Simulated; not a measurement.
Below: the Lowdin charge (valence less population) of Pnnm (COD entry) AlH3, size series, space group Pnnm.

Computed with an electronic-structure code: Kohn-Sham DFT, PBE, PAW (set soft_2), plane waves. Run with cutoff 420 eV, 1×1×2 k-mesh, Fermi-Dirac occupations, smearing width 0.025 eV, threads 4, repeats 1×1×1.

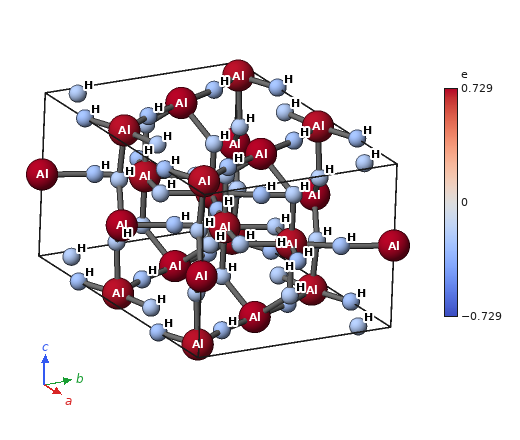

Atoms coloured by Lowdin charge (valence less population). Bonds to atoms that aren't drawn are left out. Some periodic images of atoms are drawn too.

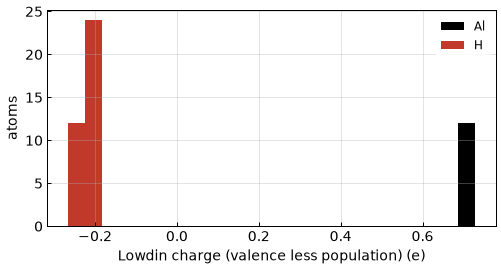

Lowdin charge (valence less population) as a stacked histogram.

Read off the main features.

Electrons move towards the most electronegative element, H, which turns negative. Symmetry leaves 6 kinds of site among the 48 atoms, and equivalent atoms carry values of equal size. Of the Lowdin charge (valence less population) by atom, the largest in size is 0.729 e, on Al1; means by element: Al 0.717, H -0.214.

Wall times in the study that this comes from, which may hold more runs than are used here (AlH3, 48 atoms), all on 4 threads of Arm Neoverse V1, shared host:

| run | level | k-mesh | cutoff | runs | wall time |
| --- | --- | --- | --- | --- | --- |
| SCF and DOS | PBE | 1×1×2 | 420 eV | 2 | 2 to 2.2 s each |
| SCF and DOS (altered settings) | PBE | 1×1×1 | 420 eV | 1 | 1.3 s |
| SCF and DOS | PBE, spin-polarised | 1×1×2 | 420 eV | 1 | 2.7 s |
| SCF and DOS | PBE | 1×1×2 | 350 eV | 1 | 1.6 s |
| SCF and DOS | revPBE | 1×1×2 | 420 eV | 1 | 2 s |

[Hosts, paths, dates, database ids (printed as entryN), source tags and the programs' standing remarks are cut or masked in the printed files.]
